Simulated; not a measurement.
# The vacancy V_Si in SiC (F-43m) at charge −1

How does the lattice of SiC (F-43m) respond to V_Si at charge −1, and which states lie at the filling edge? The model is a cell of 54 host atoms with 1 Si taken out.

Program: an electronic-structure code. Level of theory: plane-wave PAW DFT, r2SCAN; relaxation and single points of a defect supercell at fixed charge in a uniform background. Results are calculated unless marked as measured.

### 1. Set-up

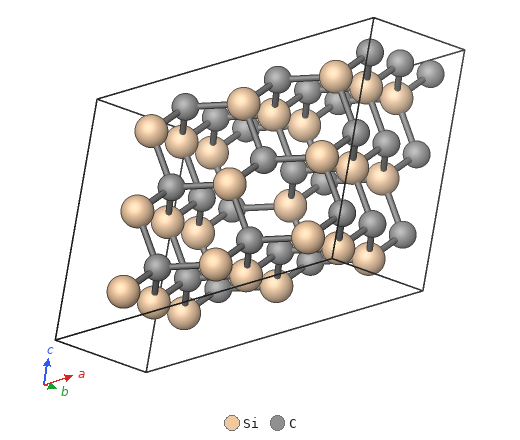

The cell as given, slightly off an axis (silicon light orange, carbon grey).

The cell holds 53 atoms: 26 Si and 27 C. Its edges and angles: a = 8.964 Å, b = 8.964 Å, c = 8.964 Å, α = 60.0°, β = 60.0°, γ = 60.0°. It derives from SiC (space group F-43m). Nearest the centre at fractional (0.333, 0.667, 0.667): C34 at 1.83 Å, C30 at 1.83 Å, C18 at 1.83 Å, C35 at 1.83 Å, Si31 at 2.99 Å, Si25 at 2.99 Å, Si23 at 2.99 Å, Si5 at 2.99 Å. The cell carries charge −1.

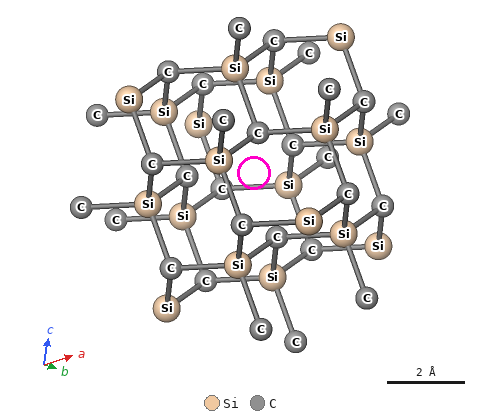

The atoms within 5 Å of the centre. A ring marks the centre wherever it is empty.

The host's dielectric constants go in as inputs: 7.06 for the electrons alone, 10.43 with the ions, computed on the host (DFPT, PBEsol, on the r2SCAN cell), and a cell off the functional's own equilibrium shifts the ionic part.

The relaxed host is scaled by −3.0 % along all axes; the dielectric constants are those of the unstrained host.

The cell's shortest repeat is 9.0 Å.

The total moment is held at 3 μB.

### 2. Geometry, r2SCAN

Each atom starts 0.05 Å or so off its site in a random direction: a symmetric start keeps its symmetry, and would miss off-centre moves and Jahn–Teller distortions. Forces are taken on a 2×2×2 shifted mesh. The cell holds 1 electron more than the neutral one, with a uniform background that keeps it neutral on the whole. The moment is locked at 3 μB to get this spin state; other moments, where tried, are runs of their own.

The input, qm1_M3.relax/input.yaml:

```yaml
crystal:
  lattice:
    - [0.0, 6.33884207, 6.33884207]
    - [6.33884207, 0.0, 6.33884207]
    - [6.33884207, 6.33884207, 0.0]
  atoms:
    - { symbol: Si, position: [0.0, 0.0, 0.0] }
    - { symbol: C, position: [0.08333333, 0.08333333, 0.08333333] }
    - { symbol: Si, position: [0.0, 0.0, 0.33333333] }
    - { symbol: C, position: [0.08333333, 0.08333333, 0.41666667] }
    - { symbol: Si, position: [0.0, 0.0, 0.66666667] }
    - { symbol: C, position: [0.08333333, 0.08333333, 0.75] }
    - { symbol: Si, position: [0.0, 0.33333333, 0.0] }
    - { symbol: C, position: [0.08333333, 0.41666667, 0.08333333] }
    - { symbol: Si, position: [0.0, 0.33333333, 0.33333333] }
    - { symbol: C, position: [0.08333333, 0.41666667, 0.41666667] }
    - { symbol: Si, position: [0.0, 0.33333333, 0.66666667] }
    - { symbol: C, position: [0.08333333, 0.41666667, 0.75] }
    - { symbol: Si, position: [0.0, 0.66666667, 0.0] }
    - { symbol: C, position: [0.08333333, 0.75, 0.08333333] }
    - { symbol: Si, position: [0.0, 0.66666667, 0.33333333] }
    - { symbol: C, position: [0.08333333, 0.75, 0.41666667] }
    - { symbol: Si, position: [0.0, 0.66666667, 0.66666667] }
    - { symbol: C, position: [0.08333333, 0.75, 0.75] }
    - { symbol: Si, position: [0.33333333, 0.0, 0.0] }
    - { symbol: C, position: [0.41666667, 0.08333333, 0.08333333] }
    - { symbol: Si, position: [0.33333333, 0.0, 0.33333333] }
    - { symbol: C, position: [0.41666667, 0.08333333, 0.41666667] }
    - { symbol: Si, position: [0.33333333, 0.0, 0.66666667] }
    - { symbol: C, position: [0.41666667, 0.08333333, 0.75] }
    - { symbol: Si, position: [0.33333333, 0.33333333, 0.0] }
    - { symbol: C, position: [0.41666667, 0.41666667, 0.08333333] }
    - { symbol: Si, position: [0.33333333, 0.33333333, 0.33333333] }
    - { symbol: C, position: [0.41666667, 0.41666667, 0.41666667] }
    - { symbol: Si, position: [0.33333333, 0.33333333, 0.66666667] }
    - { symbol: C, position: [0.41666667, 0.41666667, 0.75] }
    - { symbol: Si, position: [0.33333333, 0.66666667, 0.0] }
    - { symbol: C, position: [0.41666667, 0.75, 0.08333333] }
    - { symbol: Si, position: [0.33333333, 0.66666667, 0.33333333] }
    - { symbol: C, position: [0.41666667, 0.75, 0.41666667] }
    - { symbol: C, position: [0.41666667, 0.75, 0.75] }
    - { symbol: Si, position: [0.66666667, 0.0, 0.0] }
    - { symbol: C, position: [0.75, 0.08333333, 0.08333333] }
    - { symbol: Si, position: [0.66666667, 0.0, 0.33333333] }
    - { symbol: C, position: [0.75, 0.08333333, 0.41666667] }
    - { symbol: Si, position: [0.66666667, 0.0, 0.66666667] }
    - { symbol: C, position: [0.75, 0.08333333, 0.75] }
    - { symbol: Si, position: [0.66666667, 0.33333333, 0.0] }
    - { symbol: C, position: [0.75, 0.41666667, 0.08333333] }
    - { symbol: Si, position: [0.66666667, 0.33333333, 0.33333333] }
    - { symbol: C, position: [0.75, 0.41666667, 0.41666667] }
    - { symbol: Si, position: [0.66666667, 0.33333333, 0.66666667] }
    - { symbol: C, position: [0.75, 0.41666667, 0.75] }
    - { symbol: Si, position: [0.66666667, 0.66666667, 0.0] }
    - { symbol: C, position: [0.75, 0.75, 0.08333333] }
    - { symbol: Si, position: [0.66666667, 0.66666667, 0.33333333] }
    - { symbol: C, position: [0.75, 0.75, 0.41666667] }
    - { symbol: Si, position: [0.66666667, 0.66666667, 0.66666667] }
    - { symbol: C, position: [0.75, 0.75, 0.75] }
  host:
    repeats: [3, 3, 3]
    atoms:
      - { symbol: Si, position: [0.0, 0.0, 0.0] }
      - { symbol: C, position: [0.25, 0.25, 0.25] }
total_charge: -1
basis:
  ecutwfc: 500
  xc_grid: 2
hamiltonian:
  xc: r2scan
  pseudopotentials: { kind: paw, paw: { folder: soft_1 } }
kpoints:
  mp_grid: { grid: [2, 2, 2], shift: [0.5, 0.5, 0.5] }
magnetization:
  spin_polarized: true
  initial_magnetization: 3
  spin_locking: { lock_magnetization: hard }
scf:
  occupations: { method: fixed }
  max_iter: 80
output:
  forces: true
  charged_corrections:
    epsilon: 7.06
    static_epsilon: 10.43
    defect_position: [0.333333, 0.666667, 0.666667]
relax:
  f_tol: 0.02
  max_steps: 80
  random_displacement: { amplitude: 0.05, seed: 3567 }
checkpoint:
  write: "../qm1_M3.relax.run"
  compress: false
  write_wavefunctions: true
  write_every: 100000
```

Command:

```
dft run input.yaml --threads 8 --pin off --max-ram 15073MiB --backend cpu --events-out ev --progress --plain --runs-dir out
```

Numbers of over 12 decimals in the logs are rounded to 6 here.

The program printed:

```text
[... repeated set-up lines and file paths are left out, and long positions are rounded to six places ...]
Warning: This run holds its total moment fixed (magnetization.spin_locking.lock_magnetization: hard) and mixes its density by anderson or broyden (scf.mixing.algorithm, typed or taken by auto). [...]
Engine: dft, aarch64-unknown-linux-gnu
Pseudopotentials: kind: paw
Pseudopotential: Si, paw, valence charge 4, recommended cutoff 500 eV (meta_gga), soft_1/Si.paw
Pseudopotential: C, paw, valence charge 4, recommended cutoff 500 eV (meta_gga), soft_1/C.paw
Functional definition: r2SCAN
  parameter k0 = 0.174
  parameter k1 = 0.065
  parameter a1 = 4.9479
  exchange = r2scan_x(k0 = k0, k1 = k1, a1 = a1)
  correlation = r2scan_c
Crystal: 53 atoms, lattice volume = 509.401 Å³
Basis set: ecut = 500 eV, 12939 PW (Γ), exchange–correlation on 144×144×144 points (8 copies of the dense FFT grid, shifted against one another)
Bands: 161, of which v1, the nominal top of the filled ones, is band 107 counted from 1 (106 counted from 0)
Symmetry: 1 space group operations
k-points: 4 of 8 (time reversal used)
Non-local potential: Si, projectors of the file, l = 0: 2, l = 1: 2, l = 2: 1
Non-local potential: C, projectors of the file, l = 0: 2, l = 1: 2, l = 2: 1
PAW form: soft (Blöchl's): semilocal exchange-correlation on the pseudo side does not see the compensation charge
PAW frozen core: Si, regenerated for the run's functional (the file was generated under x = pbe(κ = 0.804, μ = 0.219515), c = pbe(β = 0.066725))
PAW frozen core: C, regenerated for the run's functional (the file was generated under x = pbe(κ = 0.804, μ = 0.219515), c = pbe(β = 0.066725))
PAW one-centre angular grid: Si, 302 points (default); XC on 160 Gauss nodes
PAW one-centre angular grid: C, 302 points (default); XC on 219 of its mesh's 2255 points in the sphere
Initial density: superposition of atomic densities (chi_scale 0.1, normalization cell)
Starting moments: Σ|m| = 3 μB on 53 of 53 sites
Initial wavefunctions: pseudopotential atomic-orbital guess
Functional: x = r2scan, c = r2scan; τ floored in thin density (d = 2e-4 eV/Å³)
SCF iter   1: F=—  HF=-23438.714934 eV  |F-HF|=—  |Δ(HF+E_count)|=         —  Δρ=7.98e-2 (↑7.98e-2 ↓7.91e-2)  dr2=1.46e2  dr2_τ=4.33e0  dr2_m=8.20e-1  M=3.000 μB ∫|m|=3.023 μB  β_m=1.20  ethr=3.10e-3  ⟨swp⟩=5.0  Hψ=4542  notcnv=0  defer=392
preconditioner: auto → Resta (q_TF=auto, 2.359 Å⁻¹)  ε∞=3.8  [insulator: Δε(μ)=1.137 eV  Ē_g=14.258 eV  n_scr=112 (ndim 8)  ℏωp=24.0 eV  f_vac=0.000  ε∞_Penn≈3.8]
spin=Collinear: Resta preconditioning applied to the charge; magnetization (m = ρ↑ − ρ↓) channel mixes plain (no charge-response kernel on spin).
SCF iter   2: F=—  HF=-23411.784167 eV  |F-HF|=—  |Δ(HF+E_count)|=    2.69e1  Δρ=4.70e-2 (↑4.68e-2 ↓4.70e-2)  dr2=5.08e1  dr2_τ=1.99e-1  dr2_m=8.48e-3  M=3.000 μB ∫|m|=3.222 μB  β_m=1.20  ethr=3.10e-3  ⟨swp⟩=3.8  Hψ=2287  notcnv=0  defer=414  κ⁻¹=1.0e0(r=1)
SCF iter   3: F=—  HF=-23401.443920 eV  |F-HF|=—  |Δ(HF+E_count)|=    1.03e1  Δρ=1.69e-2 (↑1.69e-2 ↓1.66e-2)  dr2=3.97e0  dr2_τ=2.04e-2  dr2_m=1.44e-2  M=3.000 μB ∫|m|=3.334 μB  β_m=1.20  ethr=3.10e-3  ⟨swp⟩=3.0  Hψ=2215  notcnv=0  defer=407  κ⁻¹=7.2e-2(r=2)
SCF iter   4: F=—  HF=-23401.918213 eV  |F-HF|=—  |Δ(HF+E_count)|=   4.74e-1  Δρ=1.08e-2 (↑1.08e-2 ↓1.08e-2)  dr2=1.30e0  dr2_τ=7.97e-3  dr2_m=1.32e-3  M=3.000 μB ∫|m|=3.271 μB  β_m=1.20  ethr=1.86e-3  ⟨swp⟩=3.0  Hψ=1802  notcnv=0  defer=413  κ⁻¹=3.5e-3(r=3)
SCF iter   5: F=—  HF=-23402.152384 eV  |F-HF|=—  |Δ(HF+E_count)|=   2.34e-1  Δρ=1.95e-3 (↑1.92e-3 ↓1.95e-3)  dr2=3.79e-2  dr2_τ=7.17e-4  dr2_m=4.44e-3  M=3.000 μB ∫|m|=3.243 μB  β_m=1.20  ethr=6.10e-4  ⟨swp⟩=3.5  Hψ=1763  notcnv=0  defer=416  κ⁻¹=4.6e-4(r=4)
SCF iter   6: F=—  HF=-23402.165684 eV  |F-HF|=—  |Δ(HF+E_count)|=   1.33e-2  Δρ=8.45e-4 (↑8.45e-4 ↓8.34e-4)  dr2=8.90e-3  dr2_τ=9.90e-5  dr2_m=1.24e-4  M=3.000 μB ∫|m|=3.244 μB  β_m=1.20  ethr=1.78e-5  ⟨swp⟩=2.5  Hψ=1692  notcnv=0  defer=420  κ⁻¹=1.3e-4(r=5)
SCF iter   7: F=—  HF=-23402.167172 eV  |F-HF|=—  |Δ(HF+E_count)|=   1.49e-3  Δρ=5.13e-4 (↑4.85e-4 ↓5.13e-4)  dr2=2.71e-3  dr2_τ=2.10e-5  dr2_m=2.90e-5  M=3.000 μB ∫|m|=3.247 μB  β_m=1.20  ethr=4.18e-6  ⟨swp⟩=2.5  Hψ=1972  notcnv=0  defer=420  κ⁻¹=1.5e-5(r=6)
SCF iter   8: F=—  HF=-23402.167926 eV  |F-HF|=—  |Δ(HF+E_count)|=   7.53e-4  Δρ=1.75e-4 (↑1.69e-4 ↓1.75e-4)  dr2=3.10e-4  dr2_τ=4.77e-6  dr2_m=1.27e-5  M=3.000 μB ∫|m|=3.246 μB  β_m=1.20  ethr=1.27e-6  ⟨swp⟩=2.0  Hψ=1609  notcnv=0  defer=420  κ⁻¹=2.1e-6(r=7)
SCF iter   9: F=—  HF=-23402.168097 eV  |F-HF|=—  |Δ(HF+E_count)|=   1.72e-4  Δρ=5.36e-5 (↑5.36e-5 ↓5.30e-5)  dr2=4.81e-5  dr2_τ=3.19e-7  dr2_m=8.49e-7  M=3.000 μB ∫|m|=3.244 μB  β_m=1.20  ethr=1.46e-7  ⟨swp⟩=2.0  Hψ=1751  notcnv=0  defer=420  κ⁻¹=4.7e-7(r=8)
SCF iter  10: F=—  HF=-23402.168107 eV  |F-HF|=—  |Δ(HF+E_count)|=   9.76e-6  Δρ=2.39e-5 (↑2.37e-5 ↓2.39e-5)  dr2=7.74e-6  dr2_τ=5.21e-8  dr2_m=3.57e-7  M=3.000 μB ∫|m|=3.244 μB  β_m=1.20  ethr=4.69e-9  ⟨swp⟩=4.0  Hψ=3673  notcnv=0  κ⁻¹=1.7e-7(r=8)
SCF iter  11: F=-23402.168107 eV  HF=-23402.168107 eV  |F-HF|=4.07e-7  |Δ(HF+E_count)|=   7.60e-8  Δρ=1.18e-5 (↑1.18e-5 ↓1.15e-5)  dr2=2.15e-6  dr2_τ=1.26e-8  dr2_m=8.68e-9  M=3.000 μB ∫|m|=3.244 μB  ethr=3.63e-9  ⟨swp⟩=4.0  Hψ=3041  notcnv=0
SCF 1 converged in 11 iterations: F = -23402.168107 eV  dr2 = 2.15e-6
  greatest PAW one-centre occupation: 0.706 electrons in one spin orbital (limit 2), on the C atom at site 33 (counted from 0), in its partial waves of l = 0
relax step   1: F+E_penalty+E_count = -23402.16810670 eV  Δ(F+E_penalty+E_count) = +0.000e0 eV  max|allowed force component| = 2.856e0 eV/Å  Δτ_max = 0.0000 Å  (11 SCF iters, dr2 threshold 1.00e-5 eV, accepted)
[... the SCF cycles and remarks between the steps are left out from here to the last step ...]
relax step   2: F+E_penalty+E_count = -23404.15008242 eV  Δ(F+E_penalty+E_count) = -1.982e0 eV  max|allowed force component| = 1.424e0 eV/Å  Δτ_max = 0.0575 Å  (7 SCF iters, dr2 threshold 1.00e-4 eV, accepted)
relax step   3: F+E_penalty+E_count = -23404.78900233 eV  Δ(F+E_penalty+E_count) = -6.389e-1 eV  max|allowed force component| = 5.846e-2 eV/Å  Δτ_max = 0.0566 Å  (7 SCF iters, dr2 threshold 1.00e-4 eV, accepted)
relax step   4: F+E_penalty+E_count = -23404.78900647 eV  Δ(F+E_penalty+E_count) = -4.137e-6 eV  max|allowed force component| = 5.877e-2 eV/Å  Δτ_max = 0.0000 Å  (5 SCF iters, accepted)
SCF iter   1: F=—  HF=-23404.789701 eV  |F-HF|=—  |Δ(HF+E_count)|=         —  Δρ=2.17e-4 (↑1.91e-4 ↓2.17e-4)  dr2=8.23e-4  dr2_τ=1.23e-4  dr2_m=4.33e-5  M=3.000 μB ∫|m|=3.239 μB  β_m=1.20  ethr=5.47e-6  ⟨swp⟩=5.0  Hψ=2484  notcnv=0  defer=418
SCF iter   2: F=—  HF=-23404.789850 eV  |F-HF|=—  |Δ(HF+E_count)|=   1.49e-4  Δρ=1.27e-4 (↑1.27e-4 ↓1.22e-4)  dr2=3.70e-4  dr2_τ=4.94e-7  dr2_m=1.11e-6  M=3.000 μB ∫|m|=3.239 μB  β_m=1.20  ethr=3.87e-7  ⟨swp⟩=2.0  Hψ=2049  notcnv=0  defer=418  κ⁻¹=1.0e0(r=1)
SCF iter   3: F=—  HF=-23404.789772 eV  |F-HF|=—  |Δ(HF+E_count)|=   7.81e-5  Δρ=6.03e-5 (↑5.99e-5 ↓6.03e-5)  dr2=7.85e-5  dr2_τ=1.81e-7  dr2_m=3.10e-7  M=3.000 μB ∫|m|=3.239 μB  β_m=1.20  ethr=1.74e-7  ⟨swp⟩=2.5  Hψ=1720  notcnv=0  defer=409  κ⁻¹=2.0e-1(r=2)
SCF iter   4: F=—  HF=-23404.790039 eV  |F-HF|=—  |Δ(HF+E_count)|=   2.67e-4  Δρ=2.19e-5 (↑2.19e-5 ↓2.07e-5)  dr2=9.00e-6  dr2_τ=4.18e-8  dr2_m=9.21e-8  M=3.000 μB ∫|m|=3.239 μB  β_m=1.20  ethr=3.68e-8  ⟨swp⟩=2.0  Hψ=1526  notcnv=0  defer=396  κ⁻¹=1.0e-2(r=3)
SCF iter   5: F=—  HF=-23404.790040 eV  |F-HF|=—  |Δ(HF+E_count)|=   6.52e-7  Δρ=1.10e-5 (↑1.02e-5 ↓1.10e-5)  dr2=2.09e-6  dr2_τ=9.06e-9  dr2_m=2.58e-8  M=3.000 μB ∫|m|=3.239 μB  β_m=1.20  ethr=4.23e-9  ⟨swp⟩=2.0  Hψ=1588  notcnv=0  defer=396  κ⁻¹=3.2e-3(r=4)
SCF iter   6: F=—  HF=-23404.790040 eV  |F-HF|=—  |Δ(HF+E_count)|=   5.16e-7  Δρ=5.81e-6 (↑4.90e-6 ↓5.81e-6)  dr2=4.41e-7  dr2_τ=2.52e-9  dr2_m=9.05e-9  M=3.000 μB ∫|m|=3.239 μB  β_m=1.20  ethr=9.80e-10  ⟨swp⟩=2.4  Hψ=1631  notcnv=0  defer=396  κ⁻¹=7.4e-4(r=5)
SCF iter   7: F=-23404.790040 eV  HF=-23404.790040 eV  |F-HF|=2.20e-8  |Δ(HF+E_count)|=   1.57e-7  Δρ=2.47e-6 (↑2.47e-6 ↓2.33e-6)  dr2=8.53e-8  dr2_τ=4.82e-10  dr2_m=8.54e-10  M=3.000 μB ∫|m|=3.239 μB  ethr=4.69e-11  ⟨swp⟩=4.8  Hψ=3709  notcnv=0
SCF 5 converged in 7 iterations: F = -23404.790040 eV  dr2 = 8.53e-8
relax step   5: F+E_penalty+E_count = -23404.79004046 eV  Δ(F+E_penalty+E_count) = -1.034e-3 eV  max|allowed force component| = 4.528e-3 eV/Å  Δτ_max = 0.0038 Å  (7 SCF iters, accepted)
NSCF: frozen V_eff on 4 k-points
the band table was solved once a step of the walk had ended and its energy, with any forces and stress, was formed, with the checks that follow a solve (7775 applications of the Hamiltonian). They found nothing against the state; [...]
iter 1 solved again at ethr=4.01e-11 eV; its pass at ethr=3.10e-3 eV (dr2=8.53e-8 eV) is discarded
SCF iter   1: F=—  HF=-23404.790040 eV  |F-HF|=—  |Δ(HF+E_count)|=         —  Δρ=2.48e-6 (↑2.48e-6 ↓2.33e-6)  dr2=8.54e-8  dr2_τ=4.82e-10  dr2_m=8.58e-10  M=3.000 μB ∫|m|=3.239 μB  β_m=1.20  ethr=4.01e-11  ⟨swp⟩=1.0  Hψ=3600  notcnv=0
SCF iter   2: F=-23404.790040 eV  HF=-23404.790040 eV  |F-HF|=1.83e-8  |Δ(HF+E_count)|=   1.26e-8  Δρ=1.74e-6 (↑1.73e-6 ↓1.74e-6)  dr2=4.45e-8  dr2_τ=2.40e-10  dr2_m=3.85e-11  M=3.000 μB ∫|m|=3.239 μB  ethr=4.01e-11  ⟨swp⟩=3.0  Hψ=2845  notcnv=0
SCF 6 converged in 2 iterations: F = -23404.790040 eV  dr2 = 4.45e-8
NSCF: frozen V_eff on 4 k-points
the band table was solved once a step of the walk had ended and its energy, with any forces and stress, was formed, with the checks that follow a solve (4917 applications of the Hamiltonian). They found nothing against the state; [...]
SCF converged after 2 iterations
Stability not checked: this state was not tested for a lower state beside it, because the mixer in use, unlike msr1, does not test its closes by its own steps (another_mixer; see scf.mixing.algorithm and scf.lower_state_search)
Magnetization: 3.0000 μB (108.0000 up, 105.0000 down)
Absolute magnetization: 3.2461 μB (∫|ρ↑−ρ↓|, with the PAW one-centre terms)
Spin contamination: 0.0290 ħ² per cell (⟨S²⟩ above its minimum at these occupations)
Per-site moments (μB) at R_I (Å): [(-4.681394774933214e-6, 0.754239), (0.00133977, 0.755878), (-3.881146323825111e-5, 0.754228), [... 50 left out ...]
Free energy (F): -23404.790040 eV
Harris-Foulkes:  -23404.790040 eV  (|F-HF|=1.83e-8)
Internal energy: -23404.790040 eV  (E = F + TS)
E sigma→0 (E₀):  -23404.790040 eV
Fermi energy:    10.638226 (↑ 10.638226, ↓ 9.973078) eV
--- Per-component energies (eV) ---
  E_band       = 805.194128
  E_kinetic    = 3708.421604
  E_local      = -2564.291122  (includes V_loc(G=0)·N_el)
  E_nonlocal   = 1201.704848
  E_hartree    = 886.510875
  E_xc         = -2736.424568
  E_vxc        = -3198.063026  (∫ρ·V_xc dr)
  E_paw        = -16231.270337  (= ΣΔE_a)
  E_vpaw       = -263.957767  (= ΣTr[D̂ρ^β])
  E_aug_tail   = 0.000359  (compensation charges beyond the density's cutoff)
  E_vtau       = 148.357732  (kinetic-family band-sum trace: ∫τ·v_τ [+ j·A + Jᵃ·Aᵃ] dr)
  E_ewald      = -7666.785544
  E_core_change = -2.656155  (= ΣΔE_core)
  E_smearing   = -0.000000  (= −TS)
  E_closure    = 0.000000  (closes the sum)
  E_deformation_potential = -19.314587  (in the stress; not in F)
  Σ components = -23404.790040   (vs F -23404.790040, Δ=0.00e0)
--- Forces (eV/Å), atoms counted from 1 ---
  atom   1  Si     0.00227877    -0.00112238     0.00021846
  atom   2  C      0.00093823    -0.00051864    -0.00069480
  [... 2 atoms left out ...]
  atom   5  Si     0.00409662    -0.00084915    -0.00057741
  [... 7 atoms left out ...]
  atom  13  Si     0.00364219    -0.00136578    -0.00099142
  [... 4 atoms left out ...]
  atom  18  C      0.00227015    -0.00144702    -0.00134398
  [... 4 atoms left out ...]
  atom  23  Si     0.00136160     0.00021277     0.00130901
  [... 6 atoms left out ...]
  atom  30  C     -0.00396933    -0.00019134    -0.00106565
  atom  31  Si    -0.00186567     0.00051591     0.00366203
  [... 2 atoms left out ...]
  atom  34  C     -0.00032760    -0.00334861     0.00292497
  atom  35  C      0.00042855     0.00230402    -0.00118953
  [... 10 atoms left out ...]
  atom  46  Si    -0.00058495     0.00341558     0.00010011
  [... 5 atoms left out ...]
  atom  52  Si     0.00236371    -0.00125073    -0.00032085
  [... 1 atom left out ...]
  max |Σ_I F_I| component: 3.25e-3 eV/Å
--- Charged-cell corrections in eV (Makov–Payne, q = -1.000 e, ε = 10.430) ---
  F (periodic)     = -23404.790040  (uncorrected; the corrections below are reported, never added to it)
  E_corr1          = +0.249646  (monopole, q²α_M/2εL)
  F Makov-Payne    = -23404.540395  (F + E_corr1; no measured alignment; for a localised charge, not one spread in a band: unchecked)
  no potential alignment in this run, which stands beside a crystal: run the host's input off dft write-host-input, and read the two finished runs by dft place-levels (neither reads a slab, a wire or a sheet, whose cell leaves a vacuum)
--- Band table (eV; the first three rows and the last of 8) ---
  k-point 0 ↑: bands = ["-6.6183", "-5.4514", "-4.7368", "-4.7367", [... 153 left out ...] "19.6539", "19.6539", "19.7317", "19.7879"]
  k-point 1 ↑: bands = ["-6.2371", "-5.8299", "-5.4461", "-5.0971", [... 153 left out ...] "19.4573", "19.5007", "19.6822", "19.6918"]
  [... further k-points left out ...]
--- Relaxed structure (5 steps of the walk, 5 accepted, 0 SCFs on fresh bases) ---
  F+E_penalty+E_count = -23404.79004046 eV   max|allowed force component| = 4.528e-3 eV/Å
  atoms:
    - { symbol: Si, position: [0.000358, -0.000410, 1.7542712067853523e-6] }
    - { symbol: C, position: [0.083350, 0.083313, 0.083732] }
    [... 2 atoms left out ...]
    - { symbol: Si, position: [0.003398, -0.002194, 0.666443] }
    [... 7 atoms left out ...]
    - { symbol: Si, position: [0.003391, 0.666032, -0.001769] }
    [... 4 atoms left out ...]
    - { symbol: C, position: [0.074671, 0.752862, 0.753287] }
    [... 4 atoms left out ...]
    - { symbol: Si, position: [0.332811, -0.002629, 0.666526] }
    [... 6 atoms left out ...]
    - { symbol: C, position: [0.419562, 0.407970, 0.753292] }
    - { symbol: Si, position: [0.332790, 0.666106, -0.002194] }
    [... 2 atoms left out ...]
    - { symbol: C, position: [0.419564, 0.752854, 0.408393] }
    - { symbol: C, position: [0.419220, 0.752512, 0.752929] }
    [... 10 atoms left out ...]
    - { symbol: Si, position: [0.664506, 0.336691, 0.666452] }
    [... 5 atoms left out ...]
    - { symbol: Si, position: [0.664095, 0.666100, 0.666525] }
    [... 1 atom left out ...]
```

Run time: 4.9 min. Hardware: 8 threads of Arm Neoverse N1, shared host; peak memory 4.5 GiB; 32 min of CPU time.

(Continued in part 2 of 2.)

[Logs are printed without paths, hosts, clocks, repeated set-up lines and the standing remarks that a program may print on its own settings, such as how far it seeks lower states.]

[Hosts, paths, dates, database ids (printed as entryN), source tags and the programs' standing remarks are cut or masked in the printed files.]

[A defect's name tells the site on which it was built; relaxed atoms can leave that site.]

[For some hosts the program warned that the k-mesh of the response run may be too coarse for force constants and the static dielectric constant; such warnings are not shown here.]
